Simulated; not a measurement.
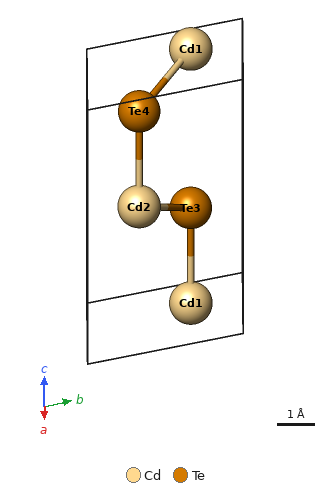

The structure (ball-and-stick view of the cell of the calculation, seen at an oblique angle; atoms are numbered from 1 in the order of the input).

# CdTe: single-point calculation

CdTe (P6₃mc, 4 atoms in the cell), computed with DFT PBE, scalar-relativistic, plane waves, PAW, PAW set soft_1, no spin polarisation.

The structure derives from a Materials Project entry. Figures and captions count atoms from 1; the log counts them from 0 in places.

The program's output
```
Engine: dft, aarch64-unknown-linux-gnu
Pseudopotentials: kind: paw
Pseudopotential: Cd, paw, valence charge 20, recommended cutoff 420 eV (normal), [file]
Pseudopotential: Te, paw, valence charge 16, recommended cutoff 420 eV (normal), [file]
Functional definition: PBE
  parameter kappa = 0.804
  parameter beta = 0.06672455060314922
  exchange = pbe_x(kappa = kappa, mu = beta*pi^2/3)
  correlation = pbe_c(beta = beta)
Crystal: 4 atoms, lattice volume = 153.683 Å³
Basis set: ecut = 420 eV, 3007 PW (Γ), exchange–correlation on 72×72×100 points (8 copies of the dense FFT grid, shifted against one another)
Bands: 44, of which v1, the nominal top of the filled ones, is band 36 counted from 1 (35 counted from 0)
Symmetry: 12 space group operations
Space group: P63mc (ITA 186), of the structure as read, at distance tolerance 5.4e-5 Å
k-points: 36 of 324 (time reversal used)
Non-local potential: Cd, projectors of the file, l = 0: 3, l = 1: 2, l = 2: 2, l = 3: 1
Non-local potential: Te, projectors of the file, l = 0: 2, l = 1: 2, l = 2: 2, l = 3: 1
PAW form: soft (Blöchl's): semilocal exchange-correlation on the pseudo side does not see the compensation charge
PAW one-centre angular grid: Cd, 590 points (default); XC on 64 Gauss nodes
PAW one-centre angular grid: Te, 590 points (default); XC on 64 Gauss nodes
Initial density: superposition of atomic densities (chi_scale 0.1, normalization cell, long waves kept (reshape's long-wave potential 0.00 eV rms))
Initial wavefunctions: pseudopotential atomic-orbital guess
Functional: x = pbe(κ = 0.804, μ = 0.2195149727645171), c = pbe(β = 0.06672455060314922)
SCF iter   1: F=—  HF=-30470.880643 eV  |F-HF|=—  |Δ(HF+E_count)|=         —  Δρ=2.08e-2  dr2=4.72e-1  ethr=3.10e-3  ⟨swp⟩=9.1  Hψ=6982  notcnv=0  defer=9
preconditioner: auto → Resta (q_TF=auto, 2.404 Å⁻¹)  ε∞=3.6  [insulator: Δε(μ)=0.481 eV  Ē_g=11.145 eV  σ=0.050 eV  W_gap=1.00  n_scr=34 (ndim 8)  ℏωp=18.0 eV  f_vac=0.195  D(μ)=0.00/eV (n_scr^D=0)  ε∞_Penn≈3.6]
SCF iter   2: F=—  HF=-30470.795292 eV  |F-HF|=—  |Δ(HF+E_count)|=   8.54e-2  Δρ=9.51e-3  dr2=1.08e-1  ethr=6.55e-4  ⟨swp⟩=2.2  Hψ=2645  notcnv=0  defer=106
SCF iter   3: F=—  HF=-30470.805253 eV  |F-HF|=—  |Δ(HF+E_count)|=   9.96e-3  Δρ=3.73e-3  dr2=1.83e-2  ethr=1.51e-4  ⟨swp⟩=3.0  Hψ=2668  notcnv=0  defer=106
SCF iter   4: F=—  HF=-30470.807562 eV  |F-HF|=—  |Δ(HF+E_count)|=   2.31e-3  Δρ=5.79e-4  dr2=7.05e-4  ethr=2.54e-5  ⟨swp⟩=2.8  Hψ=2674  notcnv=0  defer=106
SCF iter   5: F=—  HF=-30470.808220 eV  |F-HF|=—  |Δ(HF+E_count)|=   6.58e-4  Δρ=2.46e-4  dr2=1.65e-4  ethr=9.79e-7  ⟨swp⟩=2.7  Hψ=2456  notcnv=0  defer=106
SCF iter   6: F=—  HF=-30470.808541 eV  |F-HF|=—  |Δ(HF+E_count)|=   3.20e-4  Δρ=5.95e-5  dr2=1.02e-5  ethr=2.29e-7  ⟨swp⟩=2.0  Hψ=2149  notcnv=0  defer=106
SCF iter   7: F=—  HF=-30470.808611 eV  |F-HF|=—  |Δ(HF+E_count)|=   7.06e-5  Δρ=1.95e-5  dr2=8.69e-7  ethr=1.42e-8  ⟨swp⟩=2.0  Hψ=2132  notcnv=0  defer=106
SCF iter   8: F=-30470.808615 eV  HF=-30470.808615 eV  |F-HF|=1.53e-7  |Δ(HF+E_count)|=   3.79e-6  Δρ=4.32e-6  dr2=4.74e-8  ethr=1.39e-10  ⟨swp⟩=17.8  Hψ=12917  notcnv=0
SCF 1 converged in 8 iterations: F = -30470.808615 eV  dr2 = 4.74e-8
  greatest PAW one-centre occupation: 1.000 electrons in one spin orbital (limit 2), on the Cd atom at site 0 (counted from 0), in its partial waves of l = 0
SCF converged after 8 iterations
Free energy (F): -30470.808615 eV
Harris-Foulkes:  -30470.808615 eV  (|F-HF|=1.53e-7)
Internal energy: -30470.808615 eV  (E = F + TS)
E sigma→0 (E₀):  -30470.808615 eV
Fermi energy:    6.107954 eV
--- Per-component energies (eV) ---
  E_band       = -1675.972659
  E_kinetic    = 1222.329283
  E_local      = -12207.975685  (includes V_loc(G=0)·N_el)
  E_nonlocal   = 372.626825
  E_hartree    = 5720.699017
  E_xc         = -555.477655
  E_vxc        = -592.556801  (∫ρ·V_xc dr)
  E_paw        = -17543.844604  (= ΣΔE_a)
  E_vpaw       = -1911.794817  (= ΣTr[D̂ρ^β])
  E_aug_tail   = 0.000849  (compensation charges beyond the density's cutoff)
  E_ewald      = -7479.166644
  E_smearing   = -0.000000  (= −TS)
  E_closure    = -0.000000  (closes the sum)
  Σ components = -30470.808615   (vs F -30470.808615, Δ=0.00e0)
--- Forces (eV/Å), atoms counted from 1 ---
  atom   1  Cd    -0.00000000    -0.00000000    -0.49762216
  atom   2  Cd     0.00000000     0.00000000    -0.49762216
  atom   3  Te     0.00000000    -0.00000000     0.49759589
  atom   4  Te     0.00000000     0.00000000     0.49759589
  max |Σ_I F_I| component: 5.25e-5 eV/Å
--- Stress (GPa, compression-positive) ---
       -2.986935      -0.000000       0.000000
        0.000000      -2.986935      -0.000000
        0.000000       0.000000       2.256390
  P = ⅓ Tr σ = -1.2392 GPa (-12.392 kbar)
--- Band table (eV; the first three rows and the last of 36) ---
  k-point 0: bands = ["-96.0546", "-96.0546", "-57.1138", "-57.1137", "-57.1099", "-57.1099", "-57.1099", "-57.1099", "-29.9242", "-29.9241", "-29.9149", "-29.9149", "-29.9146", "-29.9146", "-29.9071", "-29.9071", "-29.9071", "-29.9071", "-4.7344", "-4.3845", "-2.1404", "-2.0765", "-2.0765", "-2.0260", "-2.0260", "-1.9402", "-1.9402", "-1.9165", "-1.9165", "-1.5758", "2.0000", "4.9921", "4.9921", "5.8101", "5.8253", "5.8253", "6.3875", "7.0306", "10.2164", "10.2164", "11.4364", "11.4866", "11.4866", "12.9063"]
  k-point 1: bands = ["-96.0546", "-96.0546", "-57.1138", "-57.1137", "-57.1099", "-57.1099", "-57.1099", "-57.1099", "-29.9242", "-29.9241", "-29.9149", "-29.9149", "-29.9146", "-29.9146", "-29.9071", "-29.9071", "-29.9071", "-29.9071", "-4.6781", "-4.4289", "-2.1034", "-2.0714", "-2.0714", "-2.0360", "-2.0360", "-1.9348", "-1.9348", "-1.9177", "-1.9177", "-1.7263", "2.4311", "4.7075", "5.1010", "5.1010", "5.6877", "5.6877", "7.2090", "7.3446", "10.3206", "10.3206", "10.8258", "11.1767", "11.1767", "12.5644"]
  k-point 2: bands = ["-96.0546", "-96.0546", "-57.1138", "-57.1138", "-57.1099", "-57.1099", "-57.1099", "-57.1099", "-29.9241", "-29.9241", "-29.9148", "-29.9148", "-29.9148", "-29.9148", "-29.9071", "-29.9071", "-29.9071", "-29.9071", "-4.5476", "-4.5476", "-2.0561", "-2.0561", "-2.0561", "-2.0561", "-1.9666", "-1.9666", "-1.9242", "-1.9242", "-1.9242", "-1.9242", "3.4517", "3.4517", "5.3803", "5.3803", "5.3803", "5.3803", "7.5966", "7.5966", "10.6624", "10.6624", "10.6624", "10.6624", "11.1470", "11.1470"]
  k-point 35: bands = ["-96.0546", "-96.0546", "-57.1138", "-57.1138", "-57.1099", "-57.1099", "-57.1099", "-57.1099", "-29.9240", "-29.9240", "-29.9148", "-29.9148", "-29.9148", "-29.9148", "-29.9070", "-29.9070", "-29.9070", "-29.9070", "-4.3764", "-4.3764", "-2.0692", "-2.0692", "-2.0135", "-2.0135", "-1.9448", "-1.9448", "-1.9252", "-1.9252", "-1.5704", "-1.5704", "2.1167", "2.1167", "3.9413", "3.9413", "5.1164", "5.1164", "8.8725", "8.8725", "10.8996", "10.8996", "11.1902", "11.1902", "12.5461", "12.5461"]
```

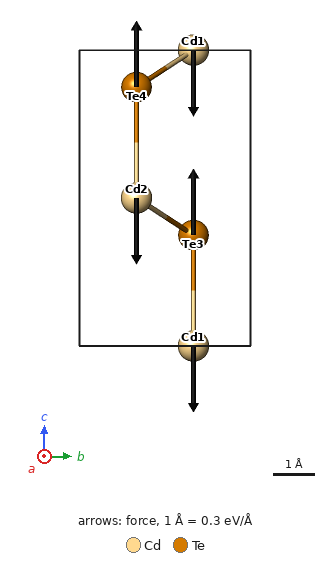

Forces on the atoms as black arrows (ball-and-stick view of the cell of the calculation, along the a axis; atoms are numbered from 1 in the order of the input). The largest act on Cd1, Cd2 (0.50 eV/Å); Te3, Te4 (0.50 eV/Å). The geometry is not a stationary point of this energy.

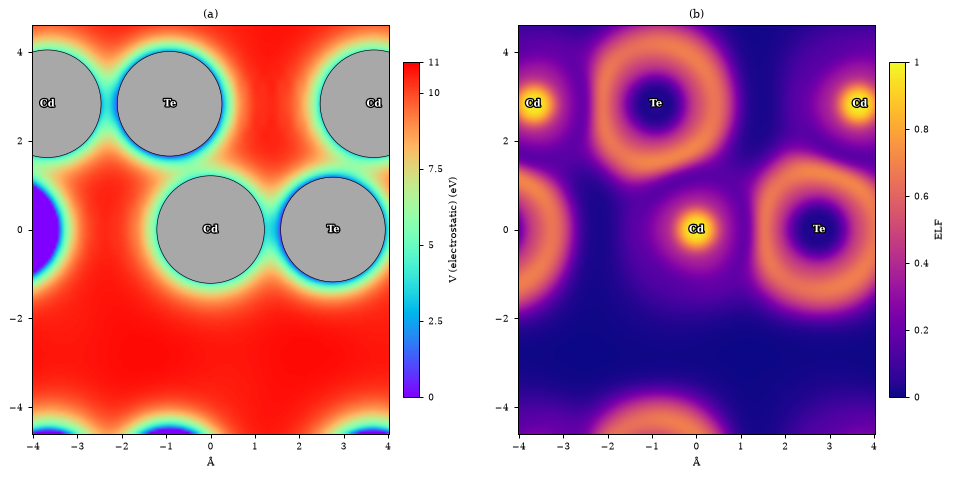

(a) electrostatic potential (local pseudopotential plus Hartree) felt by an electron; (b) electron localisation function on the (110) plane of the conventional cell. Grey discs, where drawn, cover atomic cores. Atoms in the plane: Cd and Te. Cd–Te (2.76 Å): the ELF is about 0.50 at the midpoint. Cd–Te (2.98 Å): the ELF peaks at about 0.70 in the valence shell of Te, 1.3 Å from its nucleus, and drops to about 0.15 between the two atoms. The strong features right at Cd lie inside the PAW spheres (semicore, d or f shells) and say nothing about bonding. Outside the cores the potential energy rises away from the atoms and is highest about 2.9 Å from the nearest atoms; outside the discs it spans about 10 eV, and its zero is arbitrary. Core electrons are frozen (PAW), so the fields are smoothed inside the atomic spheres.

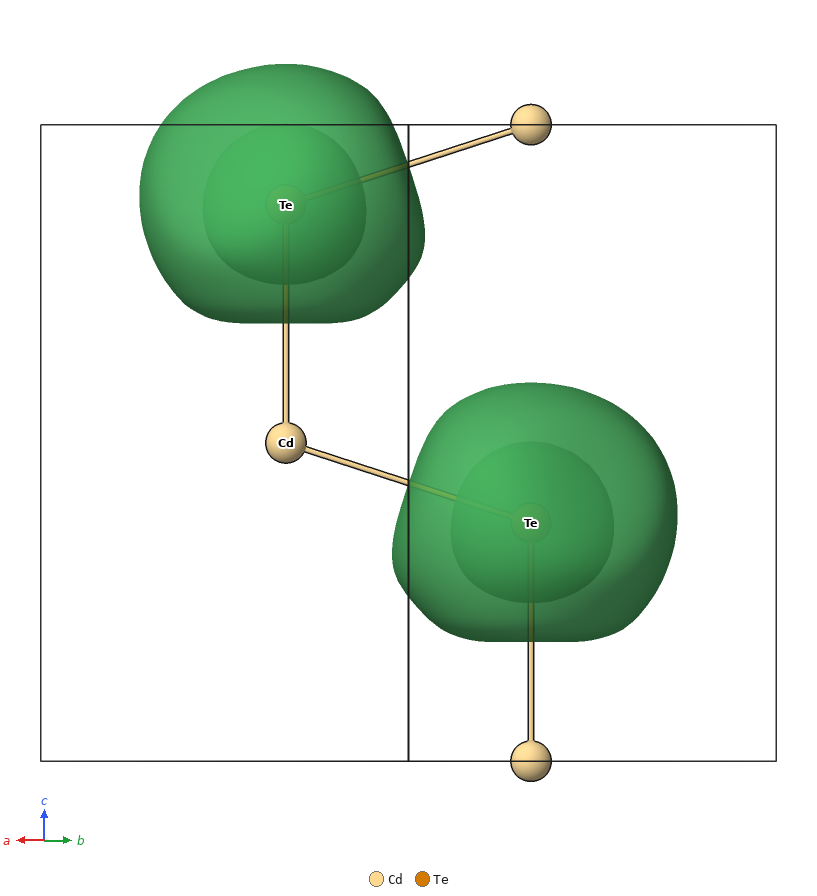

Isosurface of the ELF at 0.5 (green), seen along [110]. Only the valence region is drawn (cores and ρ < 0.01 e/Å³ removed). Sticks mark near contacts. The outline is the cell set on symmetry axes. Values along the shortest contacts: Cd–Te (2.76 Å): the ELF is about 0.50 at the midpoint. Cd–Te (2.98 Å): the ELF peaks at about 0.70 in the valence shell of Te, 1.3 Å from its nucleus, and drops to about 0.15 between the two atoms.

This output came from the following input.

The input
```yaml
crystal:
  lattice:
    - [4.9097, 0.0, 0.0]
    - [-2.45485, 4.251924925, 0.0]
    - [0.0, 0.0, 7.3618]
  atoms:
    - { symbol: Cd, position: [0.3333333333, 0.6666666667, 0.0002450465] }
    - { symbol: Cd, position: [0.6666666667, 0.3333333333, 0.5002450465] }
    - { symbol: Te, position: [0.3333333333, 0.6666666667, 0.3747549535] }
    - { symbol: Te, position: [0.6666666667, 0.3333333333, 0.8747549535] }
basis:
  ecutwfc: 420
kpoints:
  mp_grid: { grid: [9, 9, 4] }
hamiltonian:
  xc: pbe
  pseudopotentials: { kind: paw, paw: { folder: soft_1 } }
scf:
  occupations: { method: gaussian, width: 0.05 }
output:
  forces: true
  stress: true
  eigenvalues: true
  write_density: true
  write_potential: true
  elf: true
  volumetric_format: npy
```

Run as:
```bash
dft run input.yaml --threads 1 --pin off --max-ram 2048MiB --backend cpu --events-out ev --progress --plain --runs-dir out
```

Results in brief

| quantity | value |
| --- | --- |
| outcome | converged |
| space group (tolerance 0.01 Å) | P6₃mc (186) |
| electrons treated | 72 |
| free energy | −30470.8086 eV |
| Fermi energy | 6.108 eV |
| gap on the k-point mesh | 0.56 eV |
| pressure | −1.24 GPa |
| largest force (length of the vector) | 0.498 eV/Å |
| hardware | 1 thread of Arm Neoverse N1, 98 GiB of memory available, shared host |
| wall time | 56 s |
| peak memory | 0.44 GiB |
